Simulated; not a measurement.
# LuAs: response properties, part 3 of 3

Aim: for LuAs, find the equilibrium cell, tighten the relaxation for response calculations, get the zone-centre modes and compute the elastic constants.

DFT LDA, scalar-relativistic, plane waves, PAW.

### Step 6. Strained cells: the elastic tensor

input.yaml

```yaml
crystal:
  lattice:
    - [0.0, 2.7732399171, 2.7732399171]
    - [2.7732399171, 0.0, 2.7732399171]
    - [2.7732399171, 2.7732399171, 0.0]
  atoms:
    - { symbol: Lu, position: [0.5, 0.5, 0.5] }
    - { symbol: As, position: [0.0, 0.0, 0.0] }
basis:
  ecutwfc: 420
kpoints:
  mp_grid: { grid: [12, 12, 12] }
hamiltonian:
  xc: lda
scf:
  occupations: { method: fermi_dirac, width: 0.15 }
output:
  forces: true
  stress: true
  eigenvalues: true
elastic:
  mode: relaxed_ion
  amplitude: 0.005
```

Run with:

```console
$ dft run input.yaml --threads 1 --pin off --max-ram 2560MiB --backend cpu --events-out ev --progress --plain --runs-dir out
```

The log of the run:

```text
Warning: RAYON_NUM_THREADS=1 ignored (pool sized by the plan → 1); use --threads N
band count auto-derived: 26 (N_el = 40.0; filled up to band 20; 24 by the electrons, moments and atoms)
Engine: dft, x86_64-unknown-linux-gnu
Pseudopotentials: kind: paw
Pseudopotential: Lu, paw, valence charge 25, recommended cutoff 420 eV (normal), Lu.paw
Pseudopotential: As, paw, valence charge 15, recommended cutoff 420 eV (normal), As.paw
Functional definition: SPW92
  exchange = slater_x
  correlation = pw_c
Crystal: 2 atoms, lattice volume = 42.657 Å³
Basis set: ecut = 420 eV, 869 PW (Γ)
Bands: 26, of which v1, the nominal top of the filled ones, is band 20 counted from 1 (19 counted from 0)
Symmetry: 48 space group operations
Space group: Fm-3m (ITA 225), of the structure as read, at distance tolerance 3.5e-5 Å
k-points: 72 of 1728
Non-local potential: Lu, projectors of the file, l = 0: 3, l = 1: 2, l = 2: 2, l = 3: 3
Non-local potential: As, projectors of the file, l = 0: 2, l = 1: 2, l = 2: 3, l = 3: 1
PAW form: soft (Blöchl's): semilocal exchange-correlation on the pseudo side does not see the compensation charge
PAW frozen core: Lu, regenerated for the run's functional, and the local potential with it (the file was generated under x = pbe(κ = 0.804, μ = 0.2195149727645171), c = pbe(β = 0.06672455060314922))
PAW frozen core: As, regenerated for the run's functional, and the local potential with it (the file was generated under x = pbe(κ = 0.804, μ = 0.2195149727645171), c = pbe(β = 0.06672455060314922))
PAW one-centre angular grid: Lu, 590 points (default); XC on 64 Gauss nodes
PAW one-centre angular grid: As, 590 points (default); XC on 64 Gauss nodes
Initial density: superposition of atomic densities (neutral atoms: chi_scale 0, normalization atom), corrected by the library's trained network
Initial wavefunctions: pseudopotential atomic-orbital guess
Functional: x = slater, c = lda
SCF iter   1: F=—  HF=-19269.679916 eV  |F-HF|=—  |Δ(HF+E_count)|=         —  Δρ=3.97e-3  dr2=3.26e-3  ethr=1.77e-3  ⟨swp⟩=5.4  Hψ=9067  notcnv=0
preconditioner: auto → Kerker (q_TF=auto, 2.699 Å⁻¹)  [metal: Δε(μ)=0.154 eV  Ē_g=20.729 eV  σ=0.150 eV  W_gap=0.25  n_scr=14 (ndim 8)  ℏωp=35.0 eV  f_vac=0.000  D(μ)=0.25/eV (n_scr^D=0)]
SCF iter   2: F=—  HF=-19269.677062 eV  |F-HF|=—  |Δ(HF+E_count)|=   2.85e-3  Δρ=2.55e-3  dr2=1.60e-3  ethr=8.14e-6  ⟨swp⟩=3.1  Hψ=4652  notcnv=0
SCF iter   3: F=—  HF=-19269.676866 eV  |F-HF|=—  |Δ(HF+E_count)|=   1.96e-4  Δρ=1.41e-3  dr2=6.42e-4  ethr=3.99e-6  ⟨swp⟩=2.9  Hψ=3787  notcnv=0  defer=1
SCF iter   4: F=—  HF=-19269.676646 eV  |F-HF|=—  |Δ(HF+E_count)|=   2.19e-4  Δρ=3.68e-4  dr2=7.12e-5  ethr=1.60e-6  ⟨swp⟩=2.8  Hψ=3500  notcnv=0  defer=1
SCF iter   5: F=—  HF=-19269.676621 eV  |F-HF|=—  |Δ(HF+E_count)|=   2.53e-5  Δρ=1.51e-4  dr2=1.24e-5  ethr=1.78e-7  ⟨swp⟩=2.4  Hψ=3387  notcnv=0  defer=1
SCF iter   6: F=—  HF=-19269.676619 eV  |F-HF|=—  |Δ(HF+E_count)|=   2.07e-6  Δρ=4.46e-5  dr2=7.58e-7  ethr=3.09e-8  ⟨swp⟩=2.1  Hψ=3292  notcnv=0
SCF iter   7: F=—  HF=-19269.676618 eV  |F-HF|=—  |Δ(HF+E_count)|=   1.15e-6  Δρ=1.84e-5  dr2=9.69e-8  ethr=1.89e-9  ⟨swp⟩=2.9  Hψ=3682  notcnv=0
SCF iter   8: F=—  HF=-19269.676618 eV  |F-HF|=—  |Δ(HF+E_count)|=   1.01e-7  Δρ=3.43e-6  dr2=3.45e-9  ethr=2.42e-10  ⟨swp⟩=2.9  Hψ=3477  notcnv=0
SCF iter   9: F=—  HF=-19269.676618 eV  |F-HF|=—  |Δ(HF+E_count)|=   5.98e-9  Δρ=1.74e-6  dr2=1.09e-9  ethr=8.61e-12  ⟨swp⟩=2.8  Hψ=3610  notcnv=0
SCF iter  10: F=—  HF=-19269.676618 eV  |F-HF|=—  |Δ(HF+E_count)|=  6.40e-10  Δρ=2.79e-7  dr2=2.63e-11  ethr=2.71e-12  ⟨swp⟩=3.0  Hψ=4022  notcnv=0
[... 3 lines left out ...]
SCF 1 converged in 13 iterations: F = -19269.676618 eV  dr2 = 1.88e-15
Crystal: 2 atoms, lattice volume = 42.231 Å³
Symmetry: 16 space group operations
k-points: 163 of 1728
Initial density: handed on by an earlier stage of this run
Initial wavefunctions: those handed on with the density
[... 2 lines left out ...]
preconditioner: auto → Kerker (q_TF=auto, 2.704 Å⁻¹)  [metal: Δε(μ)=0.135 eV  Ē_g=20.739 eV  σ=0.150 eV  W_gap=0.22  n_scr=14 (ndim 8)  ℏωp=35.2 eV  f_vac=0.000  D(μ)=0.26/eV (n_scr^D=0)]
[... 12 lines left out ...]
SCF 2 converged in 13 iterations: F = -19269.673408 eV  dr2 = 3.95e-14
Crystal: 2 atoms, lattice volume = 43.084 Å³
[... 2 lines left out ...]
preconditioner: auto → Kerker (q_TF=auto, 2.695 Å⁻¹)  [metal: Δε(μ)=0.127 eV  Ē_g=20.676 eV  σ=0.150 eV  W_gap=0.20  n_scr=14 (ndim 8)  ℏωp=34.9 eV  f_vac=0.000  D(μ)=0.25/eV (n_scr^D=0)]
[... 9 lines left out ...]
SCF 3 converged in 10 iterations: F = -19269.673654 eV  dr2 = 1.97e-14
Crystal: 2 atoms, lattice volume = 42.870 Å³
[... 1 line left out ...]
preconditioner: auto → Kerker (q_TF=auto, 2.697 Å⁻¹)  [metal: Δε(μ)=0.140 eV  Ē_g=20.693 eV  σ=0.150 eV  W_gap=0.22  n_scr=14 (ndim 8)  ℏωp=35.0 eV  f_vac=0.000  D(μ)=0.26/eV (n_scr^D=0)]
[... 4 lines left out ...]
SCF 4 converged in 5 iterations: F = -19269.675865 eV  dr2 = 2.42e-14
Crystal: 2 atoms, lattice volume = 42.444 Å³
[... 1 line left out ...]
preconditioner: auto → Kerker (q_TF=auto, 2.701 Å⁻¹)  [metal: Δε(μ)=0.139 eV  Ē_g=20.728 eV  σ=0.150 eV  W_gap=0.23  n_scr=14 (ndim 8)  ℏωp=35.1 eV  f_vac=0.000  D(μ)=0.26/eV (n_scr^D=0)]
[... 5 lines left out ...]
SCF 5 converged in 6 iterations: F = -19269.675834 eV  dr2 = 1.46e-14
Crystal: 2 atoms, lattice volume = 42.656 Å³
Symmetry: 8 space group operations
k-points: 280 of 1728
[... 2 lines left out ...]
preconditioner: auto → Kerker (q_TF=auto, 2.699 Å⁻¹)  [metal: Δε(μ)=0.123 eV  Ē_g=20.710 eV  σ=0.150 eV  W_gap=0.20  n_scr=14 (ndim 8)  ℏωp=35.0 eV  f_vac=0.000  D(μ)=0.26/eV (n_scr^D=0)]
[... 9 lines left out ...]
SCF 6 converged in 10 iterations: F = -19269.676021 eV  dr2 = 8.39e-14
[... 10 lines left out ...]
SCF 7 converged in 9 iterations: F = -19269.676021 eV  dr2 = 8.00e-15
[... 1 line left out ...]
preconditioner: auto → Kerker (q_TF=auto, 2.699 Å⁻¹)  [metal: Δε(μ)=0.138 eV  Ē_g=20.710 eV  σ=0.150 eV  W_gap=0.22  n_scr=14 (ndim 8)  ℏωp=35.0 eV  f_vac=0.000  D(μ)=0.26/eV (n_scr^D=0)]
[... 1 line left out ...]
SCF iter   3: F=—  HF=-19269.676471 eV  |F-HF|=—  |Δ(HF+E_count)|=   2.59e-8  Δρ=2.96e-7  dr2=1.81e-11  ethr=1.00e-12  ⟨swp⟩=2.0  Hψ=9387  notcnv=0  defer=20
SCF iter   4: F=—  HF=-19269.676471 eV  |F-HF|=—  |Δ(HF+E_count)|=  4.37e-11  Δρ=2.36e-8  dr2=3.27e-13  ethr=4.52e-14 (applied; sched 1.00e-12)  ⟨swp⟩=3.0  Hψ=15633  notcnv=0  defer=32
SCF iter   5: F=—  HF=-19269.676471 eV  |F-HF|=—  |Δ(HF+E_count)|=    0.00e0  Δρ=1.22e-8  dr2=1.13e-13  ethr=1.00e-12  ⟨swp⟩=6.3  Hψ=36282  notcnv=0
SCF iter   6: F=-19269.676471 eV  HF=-19269.676471 eV  |F-HF|=0.00e0  |Δ(HF+E_count)|=    0.00e0  Δρ=5.60e-9  dr2=2.52e-14  ethr=1.00e-12  ⟨swp⟩=5.8  Hψ=31773  notcnv=0
SCF 8 converged in 6 iterations: F = -19269.676471 eV  dr2 = 2.52e-14
SCF iter   1: F=—  HF=-19269.676471 eV  |F-HF|=—  |Δ(HF+E_count)|=         —  Δρ=1.77e-5  dr2=2.74e-9  ethr=1.00e-12  ⟨swp⟩=12.5  Hψ=66775  notcnv=0  defer=10
SCF iter   2: F=—  HF=-19269.676471 eV  |F-HF|=—  |Δ(HF+E_count)|=   7.41e-8  Δρ=8.97e-6  dr2=7.13e-10  ethr=1.00e-12  ⟨swp⟩=1.6  Hψ=11162  notcnv=0  defer=10
SCF iter   3: F=—  HF=-19269.676471 eV  |F-HF|=—  |Δ(HF+E_count)|=   2.59e-8  Δρ=3.11e-7  dr2=2.05e-11  ethr=1.00e-12  ⟨swp⟩=2.2  Hψ=10328  notcnv=0  defer=10
SCF iter   4: F=—  HF=-19269.676471 eV  |F-HF|=—  |Δ(HF+E_count)|=  4.73e-11  Δρ=2.43e-8  dr2=3.40e-13  ethr=5.13e-14 (applied; sched 1.00e-12)  ⟨swp⟩=3.1  Hψ=16088  notcnv=0  defer=32
SCF iter   5: F=—  HF=-19269.676471 eV  |F-HF|=—  |Δ(HF+E_count)|=  3.64e-12  Δρ=1.24e-8  dr2=1.20e-13  ethr=1.00e-12  ⟨swp⟩=6.3  Hψ=36342  notcnv=0
SCF iter   6: F=-19269.676471 eV  HF=-19269.676471 eV  |F-HF|=0.00e0  |Δ(HF+E_count)|=    0.00e0  Δρ=5.62e-9  dr2=2.53e-14  ethr=1.00e-12  ⟨swp⟩=5.8  Hψ=32014  notcnv=0
SCF 9 converged in 6 iterations: F = -19269.676471 eV  dr2 = 2.53e-14
SCF converged after 13 iterations
Free energy (F): -19269.676618 eV
Harris-Foulkes:  -19269.676618 eV  (|F-HF|=3.64e-12)
Internal energy: -19269.656478 eV  (E = F + TS)
E sigma→0 (E₀):  -19269.666548 eV
Entropy (-TS):   -0.020140 eV (-10.070 meV/atom)
Fermi energy:    14.279716 eV
--- Per-component energies (eV) ---
  E_band       = -146.945059
  E_kinetic    = 528.095236
  E_local      = -8004.287414  (includes V_loc(G=0)·N_el)
  E_nonlocal   = -78.512481
  E_hartree    = 3588.663913
  E_xc         = -298.245123
  E_vxc        = -341.257063  (∫ρ·V_xc dr)
  E_paw        = -8890.013101  (= ΣΔE_a)
  E_vpaw       = 571.688797  (= ΣTr[D̂ρ^β])
  E_aug_tail   = 0.000037  (compensation charges beyond the density's cutoff)
  E_ewald      = -6119.751410
  E_core_change = 4.393865  (= ΣΔE_core)
  E_smearing   = -0.020140  (= −TS)
  E_closure    = -0.000000  (closes the sum)
  Σ components = -19269.676618   (vs F -19269.676618, Δ=0.00e0)
--- Forces (eV/Å), atoms counted from 1 ---
  atom   1  Lu     0.00000000     0.00000000     0.00000000
  atom   2  As    -0.00000000     0.00000000     0.00000000
  max |Σ_I F_I| component: 1.37e-28 eV/Å
--- Stress (GPa, compression-positive) ---
       -0.000010      -0.000000       0.000000
        0.000000      -0.000010       0.000000
       -0.000000       0.000000      -0.000010
  P = ⅓ Tr σ = -0.0000 GPa (-0.000 kbar)
--- Band table (eV; the first three rows and the last of 72) ---
  k-point 0: bands = ["-41.5128", "-20.3992", "-20.3992", "-20.3793", "-20.3793", "-20.3793", "-12.1823", "-12.1823", "-12.1823", "2.3917", "9.5664", "9.5664", "9.5664", "9.6153", "9.6709", "9.6709", "9.6709", "15.1019", "15.1019", "15.1019", "15.7311", "15.7311", "15.7311", "16.7515", "16.7515", "18.1738"]
  k-point 1: bands = ["-41.5125", "-20.3993", "-20.3993", "-20.3793", "-20.3792", "-20.3792", "-12.1953", "-12.1829", "-12.1829", "2.4896", "9.5624", "9.5707", "9.5707", "9.6170", "9.6680", "9.6680", "9.6710", "14.1260", "14.5227", "14.5227", "15.9438", "15.9438", "16.1039", "17.3821", "17.3821", "18.8267"]
  k-point 2: bands = ["-41.5115", "-20.3999", "-20.3999", "-20.3792", "-20.3790", "-20.3790", "-12.2305", "-12.1844", "-12.1844", "2.7716", "9.5501", "9.5831", "9.5831", "9.6215", "9.6606", "9.6606", "9.6713", "12.7409", "13.7082", "13.7082", "16.3046", "16.3151", "16.3151", "18.6006", "18.6006", "20.1614"]
  k-point 71: bands = ["-41.5057", "-20.4005", "-20.3981", "-20.3785", "-20.3785", "-20.3767", "-12.2911", "-12.2911", "-12.2446", "4.1352", "9.5838", "9.6220", "9.6220", "9.6458", "9.6458", "9.6560", "9.6696", "11.4670", "11.4670", "11.5023", "17.4202", "17.4202", "17.8655", "19.5847", "20.0369", "24.0404"]
--- Elastic constants: 2 strain directions × 4 members + reference (group order 48) ---
  dense FFT box of the reference and of every strained cell: 27×27×27
  strains applied: 11, 23; error gains: componentwise 1.00 (the most a stress slope's error grows in a printed constant), spectral 1.73 (1 for all six strains in a standard setting)
  C = ∂σ_k/∂η_j (tension-positive GPa; Voigt order 11 22 33 23 13 12):
       231.851     22.375     22.375     -0.000     -0.000      0.000
        22.375    231.851     22.375     -0.000      0.000      0.000
        22.375     22.375    231.851      0.000      0.000      0.000
         0.000      0.000      0.000     45.082      0.000     -0.000
         0.000      0.000     -0.000      0.000     45.082      0.000
         0.000     -0.000      0.000     -0.000     -0.000     45.082
  reference stress σ⁰ (GPa):      0.000      0.000      0.000     -0.000     -0.000     -0.000
  C* (energy form; C + prestress term) asymmetry max|C*_kj − C*_jk| = 7.105e-15 GPa — a small one proves nothing (zero by symmetry where the batch's group is 432, −43m or m−3m); a large one is finite-difference/SCF noise where every solve meets its electron count
  moduli (Voigt/Reuss/Hill, GPa): K = 92.20/92.20/92.20   G = 68.94/58.38/63.66   E = 155.26   ν = 0.219
  mechanically stable: yes (min eigenvalue of sym C = 45.08 GPa)
  strain η (Voigt 11):  stress-route row diagonal C_11 = 231.85 GPa, energy-path curvature d²(F+E_count+ΔE)/dδ²/Ω₀ = 231.87 GPa
    cells at ±δ against ±2δ: C11 231.96 and 232.27 GPa, apart by 0.14 % of the column's largest entry
         δ    σ_11 (GPa)             F (eV)   n_scf  n_hpsi   n_pw
    -1.000e-2      -2.4617      -19269.6734079      13  137183    869   relax 0 steps, max|allowed force component| 2.21e-29 eV/Å
    -5.000e-3      -1.1945      -19269.6758338       6  102695    869   relax 0 steps, max|allowed force component| 3.75e-29 eV/Å
     5.000e-3       1.1251      -19269.6758650       5   86696    869   relax 0 steps, max|allowed force component| 6.31e-30 eV/Å
     1.000e-2       2.1838      -19269.6736536      10  111328    877   relax 0 steps, max|allowed force component| 3.20e-30 eV/Å
  strain η (Voigt 23):  stress-route row diagonal C_44 = 45.08 GPa, energy-path curvature d²(F+E_count+ΔE)/dδ²/Ω₀ = 45.10 GPa
    cells at ±δ against ±2δ: C44 45.08 and 45.08 GPa, apart by 0.01 % of the column's largest entry
         δ    σ_23 (GPa)             F (eV)   n_scf  n_hpsi   n_pw
    -1.000e-2      -0.4508      -19269.6760212      10  207096    869   relax 0 steps, max|allowed force component| 3.59e-28 eV/Å
    -5.000e-3      -0.2254      -19269.6764708       6  179413    869   relax 0 steps, max|allowed force component| 4.73e-29 eV/Å
     5.000e-3       0.2254      -19269.6764708       6  173935    869   relax 0 steps, max|allowed force component| 9.47e-29 eV/Å
     1.000e-2       0.4508      -19269.6760212       9  185881    869   relax 0 steps, max|allowed force component| 1.56e-28 eV/Å
```

Run time: 4.6 min. Hardware: 1 thread of an x86-64 CPU, shared host; peak memory 0.57 GiB.

Derived from the tensor and the density, 9.728 g/cm³, with v_l = √((B+4G/3)/ρ), v_t = √(G/ρ), v_m = [(2/v_t³+1/v_l³)/3]^(−1/3) and Θ = (ħ/k_B)·v_m·(6π²n/V)^(1/3):

| quantity | value |
| --- | --- |
| bulk modulus B | 92.2 GPa |
| shear modulus G | 63.7 GPa |
| B/G | 1.45 |
| universal anisotropy index | 0.90 |
| sound speeds v_l, v_t | 4267, 2558 m/s |
| Debye temperature Θ | 304 K |

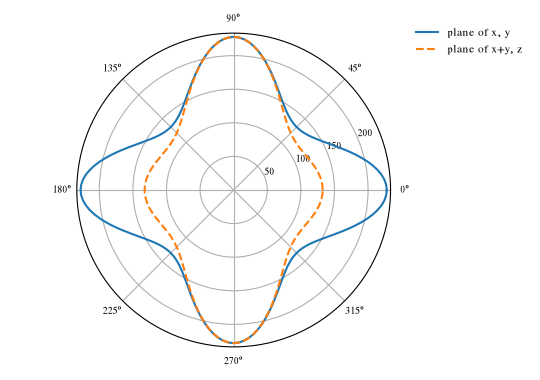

Young's modulus (GPa, as the radius) by direction in planes through the Cartesian axes; the angle runs from the first direction named to the second, and planes that repeat another are left out.

### Step 7. Summary of results

This closing draws on all 3 parts. Changes of volume or cell count from the first structure of part 1.

```
                    quantity                                                                      value
 relaxed cell (conventional)  a = 5.546 Å, b = 5.546 Å, c = 5.546 Å, α = 90.00°, β = 90.00°, γ = 90.00°
        space group (0.01 Å)                                                            Fm-3m (No. 225)
                      volume                                                              21.33 Å³/atom
          optical modes at Γ                                                                   183 cm⁻¹
 C11, C12, C44 (relaxed-ion)                                                            232, 22, 45 GPa
B, G, E (Hill) (relaxed-ion)                                                            92, 64, 155 GPa
 Poisson ratio (relaxed-ion)                                                                       0.22
           Debye temperature                                                                      304 K
```

What this shows: Relaxation lowered the volume by 6.7 %. No zone-centre mode is imaginary. That tests stability at Γ alone. It is stable against strain: the least eigenvalue of C is 45 GPa. By Pugh's rule of thumb B/G = 1.45 (under 1.75) points to a brittle solid; Young's modulus ranges from about 116 to 228 GPa with direction. Against the measured Debye temperature of LuAs, 302 K (“Extremely large magnetoresistance and compensated Fermi surfaces in the antiferromagnetic semimetal YbAs”, 2019, arxiv:1906.11383), the calculated 304 K is off by +0.6 %. The runs treat Lu without spin-orbit coupling. For a metal these values are sensitive to the k mesh.
